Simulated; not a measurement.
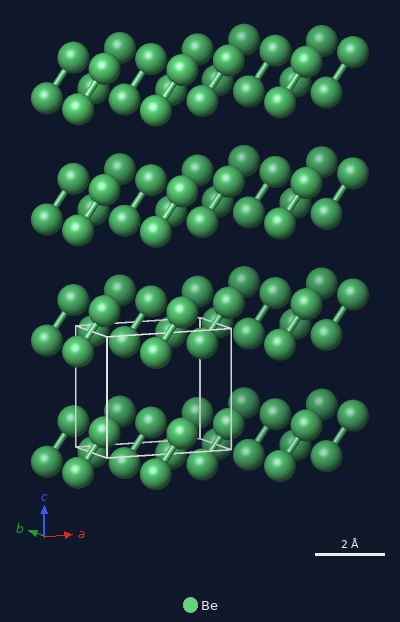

**Figure 1.** The structure (ball-and-stick view of the cell 2 times as large as that of the calculation, set on its symmetry axes, repeated 2 × 2 × 3, seen slightly off an axis). An atom can appear more than once, as a periodic image. Near neighbours in the periodic cell (some may lie outside the picture): Be has 1 Be at 1.42 Å.

# Run report: Be, field-gradient calculation

Be (C2/m, 2 atoms in the cell), computed with DFT, PBE, all-electron PAW with datasets made for the crystal, scalar-relativistic, no spin polarisation.

The structure derives from an entry of the Crystallography Open Database. It belongs to a series of runs on one base structure; here: shortest bond scaled by 0.64, crystal datasets. Figures and captions count atoms from 1; the log counts them from 0 in places.

**Output**
```
hamiltonian.pseudopotentials.datasets: crystal makes datasets for this crystal and solves the spheres of its atoms anew in each pass: cutoff 460.0 eV, the density's 2760.0 eV; recipe 784b03cc9dd7.33, for an error of 0.50 meV an atom under PBE, 1.0 meV for the cell; an energy difference from a run of another recipe may be off by several times the error for the cell, under r2SCAN by more, where some 0.1 meV an atom stays at smaller errors; Be in spheres of 0.709 Å, 2 of its electrons in bands, 2 on its site; only band paths and densities of states list, in semicore columns, the levels of the semicore shells that are solved separately: 1s of Be
band count auto-derived: 7 (N_el = 4.0; filled up to band 2; 6 by the electrons, moments and atoms)
Engine: dft, x86_64-unknown-linux-gnu
Pseudopotentials: kind: all_electron
Pseudopotential: Be, paw, valence charge 4, recommended cutoff 460 eV (normal), crystal/all_electron/pbe/scalar/gaussian/Be, Koelling and Harmon's equation, gaussian nucleus
Functional definition: PBE
  parameter kappa = 0.804
  parameter beta = 0.06672455060314922
  exchange = pbe_x(kappa = kappa, mu = beta*pi^2/3)
  correlation = pbe_c(beta = beta)
Crystal: 2 atoms, lattice volume = 16.211 Å³
Basis set: ecut = 460 eV, 373 PW (Γ), exchange–correlation on 40×40×64 points (8 copies of the dense FFT grid, shifted against one another)
Bands: 7, of which v1, the nominal top of the filled ones, is band 2 counted from 1 (1 counted from 0)
Symmetry: 4 space group operations
Space group: C2/m (ITA 12), of the structure as read, at distance tolerance 2.5e-5 Å
k-points: 488 of 1800
Non-local potential: Be, projectors of the file, l = 0: 1, l = 1: 1
PAW form: soft (Blöchl's): semilocal exchange-correlation on the pseudo side does not see the compensation charge
PAW one-centre angular grid: Be, 110 points (default); XC on its mesh's 1879 points in the sphere
Initial density: superposition of atomic densities (neutral atoms: chi_scale 0, normalization atom)
Initial wavefunctions: pseudopotential atomic-orbital guess
Functional: x = pbe(κ = 0.804, μ = 0.2195149727645171), c = pbe(β = 0.06672455060314922)
iter 1 solved again at ethr=6.80e-2 eV; its pass at ethr=1.00e-1 eV (dr2=2.72e0 eV) is discarded
SCF iter   1: F=—  HF=-801.530392 eV  |F-HF|=—  |Δ(HF+E_count)|=         —  Δρ=8.85e-2  dr2=2.77e0  ethr=6.80e-2  ⟨swp⟩=2.0  Hψ=25345  notcnv=0
preconditioner: auto → none  [metal: Δε(μ)=0.015 eV  Ē_g=14.280 eV  σ=0.050 eV  W_gap=0.07  n_scr=2 (ndim 8)  ℏωp=18.4 eV  f_vac=0.000  D(μ)=0.37/eV (n_scr^D=2)  sad-step TF]
SCF iter   2: F=—  HF=-800.774640 eV  |F-HF|=—  |Δ(HF+E_count)|=   7.56e-1  Δρ=4.64e-2  dr2=8.44e-1  ethr=6.80e-2  ⟨swp⟩=2.0  Hψ=6833  notcnv=0
iter 3 solved again at ethr=2.84e-4 eV; its pass at ethr=2.11e-2 eV (dr2=1.13e-2 eV) is discarded
SCF iter   3: F=—  HF=-800.481696 eV  |F-HF|=—  |Δ(HF+E_count)|=   2.93e-1  Δρ=6.17e-3  dr2=1.17e-2  ethr=2.84e-4  ⟨swp⟩=3.0  Hψ=20742  notcnv=0  defer=51
SCF iter   4: F=—  HF=-800.477727 eV  |F-HF|=—  |Δ(HF+E_count)|=   3.97e-3  Δρ=7.85e-4  dr2=5.91e-5  ethr=2.84e-4  ⟨swp⟩=2.2  Hψ=6939  notcnv=0  defer=18
SCF iter   5: F=—  HF=-800.478269 eV  |F-HF|=—  |Δ(HF+E_count)|=   5.42e-4  Δρ=1.62e-4  dr2=1.36e-6  ethr=1.48e-6  ⟨swp⟩=2.9  Hψ=9841  notcnv=0  defer=9
SCF iter   6: F=-800.478267 eV  HF=-800.478267 eV  |F-HF|=6.88e-8  |Δ(HF+E_count)|=   1.55e-6  Δρ=2.86e-5  dr2=2.82e-8  ethr=3.40e-8  ⟨swp⟩=2.4  Hψ=4693  notcnv=0  defer=4
SCF 1 converged in 6 iterations: F = -800.478268 eV  dr2 = 2.82e-8
  Residual-converged pass: ⟨swp⟩=4.4  Hψ=6632  notcnv=0  max |occ|·‖R‖ = 5.3e-6 eV (tolerance 5.3e-6 eV)  dr2=2.77e-8  dr2_onsite=7.28e-9  max |Δocc| = 1.4e-8
  greatest PAW one-centre occupation: 0.060 electrons in one spin orbital (limit 2), on the Be atom at site 1 (counted from 0), in its partial waves of l = 0
```

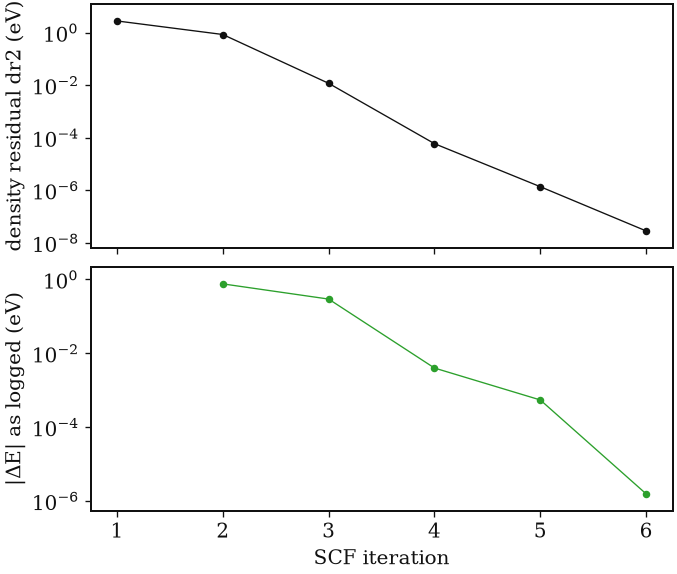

**Figure 2.** Convergence of the self-consistent field: density residual dr2 and size of the energy change against the SCF iteration. The residual falls at every step.

```
SCF converged after 6 iterations
Free energy (F): -800.478268 eV
Harris-Foulkes:  -800.478267 eV  (|F-HF|=6.88e-8)
Internal energy: -800.475922 eV  (E = F + TS)
E sigma→0 (E₀):  -800.477095 eV
Entropy (-TS):   -0.002345 eV (-1.173 meV/atom)
Past the cutoff: the bands carry plane waves up to 1.75 times it, of which those up to 1.5 times it add -0.000144 eV an atom, each by itself; the spheres take 0.000108 eV an atom off the energy for waves past 1.75 times it
By the cutoff:   a pressure is off by up to 0.008 GPa (1.2 times the spheres' own share and the shells' term, over an atom's volume, and 0.004 GPa: a bound that held against runs at twice the plane waves)
Past the cutoffs: a stress includes 0.0041 GPa for waves and charges beyond them, in addition to the slope of what the spheres take
In the spheres:  the bands' charges fall short by 1.2e-7 e at most (sound up to 1e-3), those of shells solved beside the bands by 1.8e-8 e (sound up to 5e-4)
Fermi energy:    7.833160 eV
--- Per-component energies (eV) ---
  E_band       = 12.008132
  E_kinetic    = 47.064455
  E_local      = -284.781487  (includes V_loc(G=0)·N_el)
  E_nonlocal   = 4.212920
  E_hartree    = 123.872411
  E_xc         = -39.963330
  E_vxc        = -53.424234  (∫ρ·V_xc dr)
  E_paw        = -1482.767343  (= ΣΔE_a)
  E_vpaw       = -1075.178151  (= ΣTr[D̂ρ^β])
  E_ewald      = -294.484884
  E_smearing   = -0.002345  (= −TS)
  E_closure    = 1126.371337  (closes the sum)
  Σ components = -800.478268   (vs F -800.478268, Δ=-1.14e-13)
  The terms above E_closure are by the made datasets' own strengths, without shells solved beside the bands.
--- Forces (eV/Å), atoms counted from 1 ---
  atom   1  Be     5.65332177     3.26394685    10.48689830
  atom   2  Be    -5.65332177    -3.26394685   -10.48689830
  max |Σ_I F_I| component: 0.00e0 eV/Å
--- Stress (GPa, compression-positive) ---
       31.469696      25.649507      59.230781
       25.649507       1.852197      34.196907
       59.230781      34.196907      98.597511
  P = ⅓ Tr σ = 43.9731 GPa (439.731 kbar)
  It holds what live shells' own plane waves past their cutoff add
--- PAW observables at the nuclei: V_zz in 10²¹ V/m², potentials from the cell's mean, atoms counted from 1 ---
  atom   1  Be V_zz =    +0.501636   η = 0.8229   by run symmetry: allowed
            electrostatic potential = -242.236739 V   contact ρ = 239.512228 e/Å³
  atom   2  Be V_zz =    +0.501636   η = 0.8229   by run symmetry: allowed
            electrostatic potential = -242.236739 V   contact ρ = 239.512228 e/Å³
--- Band table (eV; the first three rows and the last of 488) ---
  k-point 0: bands = ["-3.0453", "5.0759", "7.7056", "21.3483", "22.9004"]
  k-point 1: bands = ["-2.9262", "3.9615", "9.0763", "21.3830", "22.9479"]
  k-point 2: bands = ["-2.5825", "2.3769", "11.3814", "21.4856", "23.0674"]
  k-point 487: bands = ["3.3949", "3.8929", "10.6784", "10.7520", "15.7571"]
```

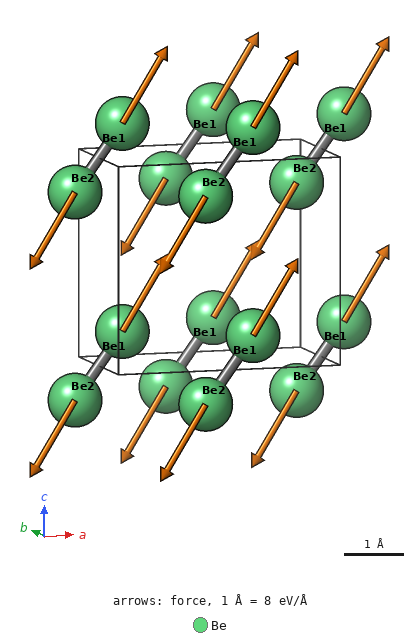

**Figure 3.** Forces on the atoms as orange arrows (ball-and-stick view of the cell 2 times as large as that of the calculation, set on its symmetry axes, seen slightly off an axis; atoms are numbered from 1 in the order of the input). The largest act on Be1, Be2 (12.35 eV/Å). The geometry is not a stationary point of this energy.

This output came from the following input.

**The input**
```yaml
crystal:
  lattice:
    - [2.2853, 0.0, 0.0]
    - [-1.14265, 1.9791278553, 0.0]
    - [0.0, 0.0, 3.5842]
  atoms:
    - { symbol: Be, position: [0.2133333333, 0.6066666667, 0.16] }
    - { symbol: Be, position: [0.7866666667, 0.3933333333, 0.84] }
kpoints:
  mp_grid: { grid: [15, 15, 8] }
scf:
  occupations: { method: fermi_dirac, width: 0.05 }
hamiltonian:
  xc: pbe
  pseudopotentials: { kind: all_electron, datasets: crystal }
output:
  forces: true
  stress: true
  eigenvalues: true
  efg: { contact_densities: true }
```

Launch command:
```bash
dft run input.yaml --threads 1 --pin off --max-ram 2048MiB --backend cpu --events-out ev --progress --plain --runs-dir out
```

**Results in brief**

```csv
quantity,value
outcome,converged
space group (tolerance 0.01 Å),C2/m (12)
electrons in bands (core shells apart),4
free energy,−800.4783 eV
Fermi energy,7.833 eV
pressure,43.97 GPa
field gradient V_zz (10²¹ V/m²),"Be 0.50, Be 0.50"
largest force (length of the vector),12.353 eV/Å
hardware,"1 thread of Intel Xeon (Granite Rapids), 32 GiB of memory available, shared host"
wall time,9.4 s
peak memory,0.59 GiB
```
